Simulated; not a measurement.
# Neighbours in AgAu₃, shell by shell

AgAu₃, cubic, space group Pm3̄m (No. 221), with a = 4.071 Å. The picture shows the structure after relaxing cell and atoms with PBEsol.

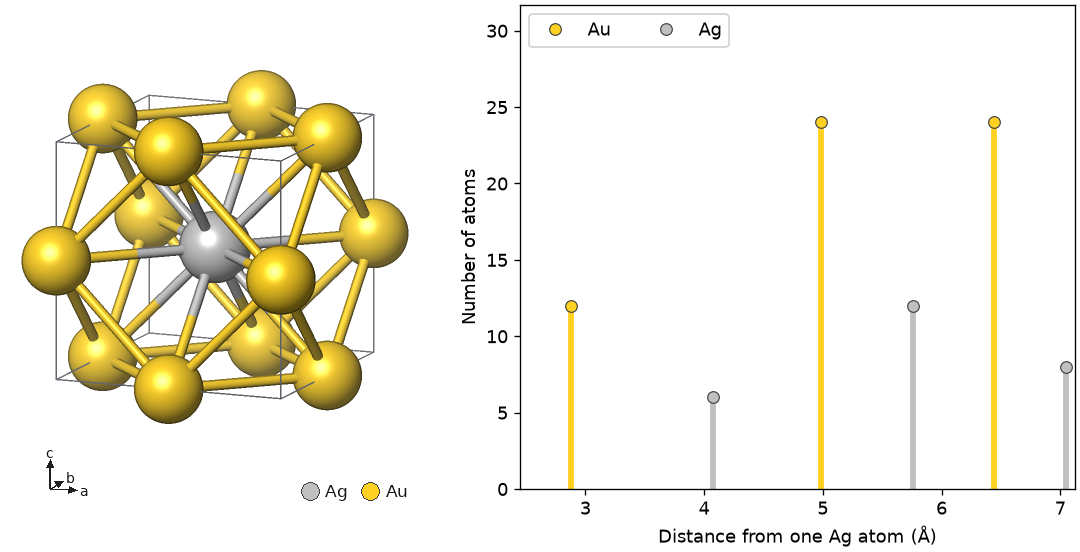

Counting outward from one Ag, the atoms come in shells: 12 Au at 2.88 Å, 6 Ag at 4.07 Å, 24 Au at 4.99 Å and 12 Ag at 5.76 Å. These are the distances at which a pair distribution function of the crystal peaks. The nearest other Ag atoms lie 4.07 Å away, 1.41 times as far as the first shell.

| distance (Å) | element | atoms |
| --- | --- | --- |
| 2.879 | Au | 12 |
| 4.071 | Ag | 6 |
| 4.986 | Au | 24 |
| 5.758 | Ag | 12 |
| 6.438 | Au | 24 |
| 7.052 | Ag | 8 |

The structure is taken as given: this run doesn't tell whether it is the form that the compound takes at room conditions.

Run time: 24 s on 1 thread of Arm Neoverse V2, shared host (cell relaxation, PBEsol, AgAu3, 4 atoms, k-mesh 9×9×9, cutoff 420 eV).
